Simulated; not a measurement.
Single-point calculation, with input and output: MoS$_{2}$

- system: MoS$_{2}$ (R3m, 3 atoms in the cell)
- method: DFT, LDA, all-electron LAPW, scalar-relativistic; levels at fixed fractional wave vectors of a strained or displaced cell, no spin polarisation

The structure derives from an entry of the Crystallography Open Database. It belongs to a series of runs on one base structure; here: under 10 GPa.

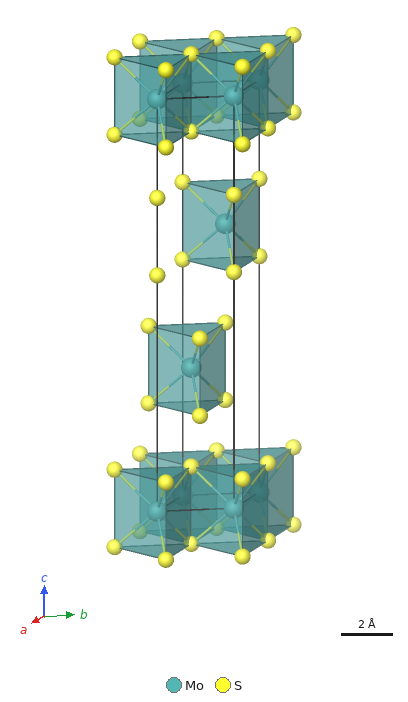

Figure 1. The structure (polyhedral view of the cell 3 times as large as that of the calculation, set on its symmetry axes, seen slightly off an axis; polyhedra are completed across the faces of the cell).

The input
```yaml
crystal:
  lattice:
    - [1.53274043227, 0.88492810117, 5.5229073996]
    - [-1.53274043227, 0.88492810117, 5.5229073996]
    - [0.0, -1.76985620233, 5.5229073996]
  atoms:
    - { symbol: Mo, position: [-6.874673e-06, -6.874673e-06, -6.874673e-06] }
    - { symbol: S, position: [0.239683711632, 0.239683711632, 0.239683711632] }
    - { symbol: S, position: [0.427323163042, 0.427323163042, 0.427323163042] }
kpoints:
  mp_grid: { grid: [8, 8, 8] }
scf:
  occupations: { method: fixed }
  convergence: { dr2_threshold: 1.0e-10 }
hamiltonian:
  xc: lda
  pseudopotentials: { kind: all_electron, lapw: { basis_error: 0.0005 } }
output:
  forces: true
  stress: true
  eigenstates:
    kpoints:
      - [0.0, 0.0, 0.0]
      - [0.0, -0.184342668, 0.184342668]
      - [-0.184342668, 0.0, 0.184342668]
      - [-0.184342668, 0.184342668, 0.0]
      - [-0.164041779, 0.49999999, 0.164041764]
      - [-0.164041779, 0.164041764, 0.49999999]
      - [0.49999999, -0.164041779, 0.164041764]
      - [0.5, 0.5, 0.5]
      - [0.0, 0.0, 0.5]
      - [0.0, 0.5, 0.0]
      - [0.5, 0.0, 0.0]
      - [0.5, 0.0, 0.5]
      - [0.5, 0.5, 0.0]
      - [0.0, 0.5, 0.5]
  eigenvalues: true
```

Command:
```bash
dft run input.yaml --threads 1 --pin off --max-ram 3072MiB --backend cpu --events-out ev --progress --plain --runs-dir out
```

Log
```
LAPW: plane waves up to 8.838 Å⁻¹, error target 5.0e-4 eV per atom; small_component_spin mean_spin; S in spheres of 1.054 Å, 14 of its electrons in bands, Dirac shells []; Mo in spheres of 1.299 Å, 30 of its electrons in bands, Dirac shells [] (how accurate: hamiltonian.pseudopotentials.lapw.basis_error, Limitations)
Engine: dft, aarch64-unknown-linux-gnu
Pseudopotentials: kind: all_electron
Pseudopotential: Mo, LAPW, valence charge 30, lapw/all_electron/scalar/gaussian/Mo, Koelling and Harmon's equation, gaussian nucleus
Pseudopotential: S, LAPW, valence charge 14, lapw/all_electron/scalar/gaussian/S, Koelling and Harmon's equation, gaussian nucleus
Functional definition: SPW92
  exchange = slater_x
  correlation = pw_c
davidson cushion auto → on  (no smearing: the cushion is to keep the highest requested band from converging to the state above it; pin scf.eigensolver.cushion to override)
Crystal: 3 atoms, lattice volume = 44.946 Å³
Basis set: ecut = 297.5955775188354 eV, 525 PW (Γ), FFT grids on a1−a3, a2−a3, a3, exchange–correlation at level 2
Bands: 35, of which v1, the nominal top of the filled ones, is band 29 counted from 1 (28 counted from 0)
Symmetry: 6 space group operations
Space group: R3m (ITA 160), of the structure as read, at distance tolerance 3.6e-5 Å
k-points: 65 of 512 (time reversal used)
Non-local potential: Mo, projectors of the file, none
Non-local potential: S, projectors of the file, none
Initial density: superposition of atomic densities (chi_scale 0.1, normalization cell, long waves kept (reshape's long-wave potential 0.08 eV rms))
Initial wavefunctions: plane waves of lowest kinetic energy (no species holds an atomic orbital)
Functional: x = slater, c = lda
iter 1 solved again at ethr=3.98e-3 eV; its pass at ethr=1.00e-1 eV (dr2=2.31e0 eV) is discarded
SCF iter   1: F=—  HF=-131729.288645 eV  |F-HF|=—  |Δ(HF+E_count)|=         —  Δρ=6.59e-2  dr2=2.31e0  ethr=3.98e-3  ⟨swp⟩=2.0  Hψ=14844  notcnv=0
preconditioner: auto → Resta (q_TF=auto, 2.847 Å⁻¹)  ε∞=5.7  [insulator: Δε(μ)=0.355 eV  Ē_g=10.786 eV  n_scr=22 (ndim 8)  ℏωp=23.5 eV  f_vac=0.006  ε∞_Penn≈5.7]
SCF iter   2: F=—  HF=-131728.547414 eV  |F-HF|=—  |Δ(HF+E_count)|=   7.41e-1  Δρ=3.44e-2  dr2=2.14e0  ethr=3.98e-3  ⟨swp⟩=3.0  Hψ=6810  notcnv=0
SCF iter   3: F=—  HF=-131728.174785 eV  |F-HF|=—  |Δ(HF+E_count)|=   3.73e-1  Δρ=1.96e-2  dr2=2.50e-1  ethr=3.68e-3  ⟨swp⟩=2.0  Hψ=6110  notcnv=0
iter 4 solved again at ethr=1.76e-5 eV; its pass at ethr=4.31e-4 eV (dr2=1.02e-2 eV) is discarded
SCF iter   4: F=—  HF=-131728.094465 eV  |F-HF|=—  |Δ(HF+E_count)|=         —  Δρ=3.08e-3  dr2=1.02e-2  ethr=1.76e-5  ⟨swp⟩=2.0  Hψ=12081  notcnv=0
the basis was enlarged: its passes take 3.2 MiB over the memory plan, 1 of 1 planned eigensolver slots
SCF iter   5: F=—  HF=-131728.093402 eV  |F-HF|=—  |Δ(HF+E_count)|=   1.06e-3  Δρ=2.25e-3  dr2=5.27e-3  ethr=1.75e-5  ⟨swp⟩=3.0  Hψ=7014  notcnv=0
SCF iter   6: F=—  HF=-131728.092279 eV  |F-HF|=—  |Δ(HF+E_count)|=   1.12e-3  Δρ=6.15e-4  dr2=3.00e-4  ethr=9.09e-6  ⟨swp⟩=2.0  Hψ=6760  notcnv=0
SCF iter   7: F=—  HF=-131728.092225 eV  |F-HF|=—  |Δ(HF+E_count)|=   5.35e-5  Δρ=1.02e-4  dr2=1.05e-5  ethr=5.16e-7  ⟨swp⟩=2.2  Hψ=6772  notcnv=0
SCF iter   8: F=—  HF=-131728.092225 eV  |F-HF|=—  |Δ(HF+E_count)|=   3.19e-7  Δρ=5.38e-5  dr2=3.18e-6  ethr=1.81e-8  ⟨swp⟩=3.0  Hψ=6861  notcnv=0
SCF iter   9: F=—  HF=-131728.092224 eV  |F-HF|=—  |Δ(HF+E_count)|=   7.15e-7  Δρ=1.50e-5  dr2=1.64e-7  ethr=5.48e-9  ⟨swp⟩=2.5  Hψ=6808  notcnv=0
SCF iter  10: F=—  HF=-131728.092224 eV  |F-HF|=—  |Δ(HF+E_count)|=   2.58e-8  Δρ=3.66e-6  dr2=6.70e-9  ethr=2.82e-10  ⟨swp⟩=3.0  Hψ=6878  notcnv=0
SCF iter  11: F=—  HF=-131728.092224 eV  |F-HF|=—  |Δ(HF+E_count)|=   1.72e-9  Δρ=9.14e-7  dr2=4.29e-10  ethr=1.16e-11  ⟨swp⟩=3.0  Hψ=7039  notcnv=0
SCF iter  12: F=-131728.092224 eV  HF=-131728.092224 eV  |F-HF|=0.00e0  |Δ(HF+E_count)|=  6.69e-10  Δρ=2.59e-7  dr2=5.90e-11  ethr=8.32e-12 (applied; sched 1.00e-12)  ⟨swp⟩=2.0  Hψ=6760  notcnv=0
SCF 1 converged in 12 iterations: F = -131728.092224 eV  dr2 = 5.90e-11
```

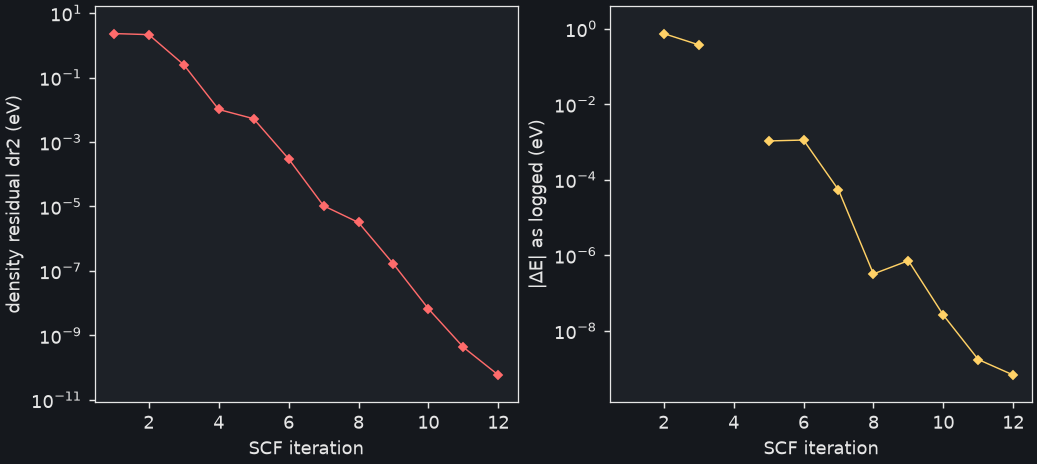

Figure 2. Convergence of the self-consistent field: density residual dr2 and size of the energy change against the SCF iteration. The residual falls at every step.

```
NSCF: frozen V_eff on 14 k-points
SCF converged after 12 iterations
Free energy (F): -131728.092224 eV
Harris-Foulkes:  -131728.092224 eV  (|F-HF|=0.00e0)
Internal energy: -131728.092224 eV  (E = F + TS)
E sigma→0 (E₀):  -131728.092224 eV
Fermi energy:    15.935441 eV
--- Per-component energies (eV) ---
  E_band       = -6614.466263
  E_kinetic    = 135775.662764
  E_xc         = -4589.852211
  E_electrostatic = -262913.902776  (all electrons and nuclei)
  E_smearing   = -0.000000  (= −TS)
  E_closure    = 0.000000  (closes the sum)
  E_atoms      = -131703.743104  (free atoms, spherical and without spin; not in F)
  Σ components = -131728.092224   (vs F -131728.092224, Δ=0.00e0)
  Basis errors (estimates in eV, not in F): energy 2.2e-4 per atom: plane waves 2.0e-4 (1.1e-4 summed), levels above the bands 0.0e0, relativity 5.1e-9, radial functions 2.1e-5, core shells 7.0e-7; eigenvalues (radial functions only) 4.8e-7; not estimated: angular momenta, meshes, grids; target (lapw.basis_error) 5.0e-4; muffin-tin radii S 1.054 Å, Mo 1.299 Å
--- Forces (eV/Å), atoms counted from 1 ---
  atom   1  Mo     0.00000000     0.00000000     0.00049074
  atom   2  S     -0.00000000    -0.00000000    -0.00426218
  atom   3  S     -0.00000000     0.00000000     0.00377110
  max |Σ_I F_I| component: 3.36e-7 eV/Å
--- Stress (GPa, compression-positive) ---
       10.073115       0.000000       0.000000
        0.000000      10.073115       0.000000
        0.000000       0.000000      10.083618
  P = ⅓ Tr σ = 10.0766 GPa (100.766 kbar)
--- Band table (eV; the first three rows and the last of 65) ---
  k-point 0: bands = ["-360.1774", "-360.1578", "-360.1578", "-202.7376", "-202.7376", "-202.7259", "-202.7157", "-202.7157", "-189.6145", "-189.5927", "-135.3218", "-135.3218", "-135.3026", "-135.3026", "-135.2892", "-135.2615", "-45.8974", "-20.2071", "-19.8336", "-19.8336", "-0.4961", "2.1180", "7.3946", "11.9995", "11.9995", "13.1298", "13.1298", "13.7665", "15.2460", "17.4208", "17.4208", "18.1736", "18.1736", "21.3559", "23.0247"]
  k-point 1: bands = ["-360.1774", "-360.1578", "-360.1578", "-202.7376", "-202.7376", "-202.7259", "-202.7157", "-202.7157", "-189.6145", "-189.5927", "-135.3218", "-135.3218", "-135.3026", "-135.3026", "-135.2892", "-135.2615", "-45.8882", "-20.1900", "-19.9184", "-19.8526", "-0.2145", "2.1691", "7.7141", "11.4631", "12.2884", "12.4334", "12.7130", "13.8104", "14.9228", "17.3278", "17.6652", "17.7093", "18.0273", "22.4521", "23.7706"]
  k-point 2: bands = ["-360.1774", "-360.1578", "-360.1578", "-202.7376", "-202.7376", "-202.7259", "-202.7157", "-202.7157", "-189.6145", "-189.5927", "-135.3218", "-135.3218", "-135.3026", "-135.3026", "-135.2892", "-135.2615", "-45.8659", "-20.1484", "-20.1189", "-19.8980", "0.5506", "2.3124", "8.3194", "10.4429", "11.2278", "11.9392", "13.0401", "13.5512", "13.9470", "16.6330", "17.4787", "18.3727", "18.4772", "22.6825", "23.6612"]
  k-point 64: bands = ["-360.1774", "-360.1578", "-360.1578", "-202.7376", "-202.7376", "-202.7259", "-202.7157", "-202.7157", "-189.6145", "-189.5927", "-135.3218", "-135.3218", "-135.3026", "-135.3026", "-135.2892", "-135.2615", "-45.8974", "-20.2079", "-19.8336", "-19.8336", "0.4499", "0.6342", "9.6061", "10.9576", "11.9380", "11.9380", "13.2513", "13.2513", "15.9354", "17.5881", "17.5881", "17.8588", "17.8588", "21.2303", "24.4678"]
```

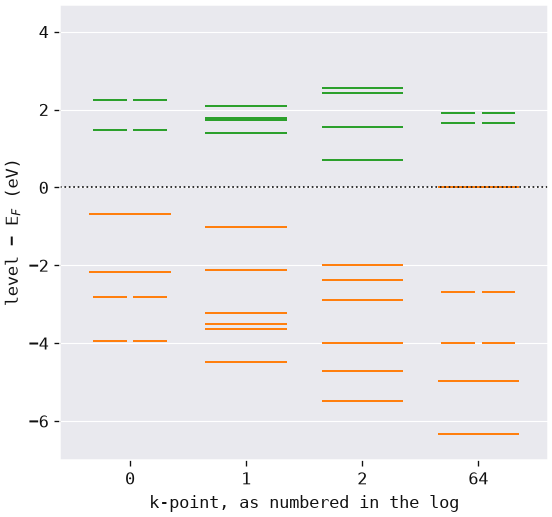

Figure 3. Kohn–Sham levels near the Fermi level (dotted) at the few k-points that the log prints; levels within 0.02 eV of each other stand side by side. Among these points the highest filled and lowest empty levels are 0.70 eV apart; the gap on the full mesh, 0.31 eV, has an edge at a point that isn't printed.

Results in brief

| quantity | value |
| --- | --- |
| outcome | converged |
| space group (tolerance 0.01 Å) | R3m (160) |
| electrons in bands (core shells apart) | 58 |
| free energy | −131728.0922 eV |
| Fermi energy | 15.935 eV |
| gap on the k-point mesh | 0.31 eV |
| pressure | 10.08 GPa |
| largest force (length of the vector) | 0.004 eV/Å |
| hardware | 1 thread of Arm Neoverse V1, 24 GiB of memory available, shared host |
| wall time | 71 s |
| peak memory | 0.43 GiB |

Remarks

The cell is under a pressure of 10.1 GPa at this level, so it is not at its equilibrium volume.
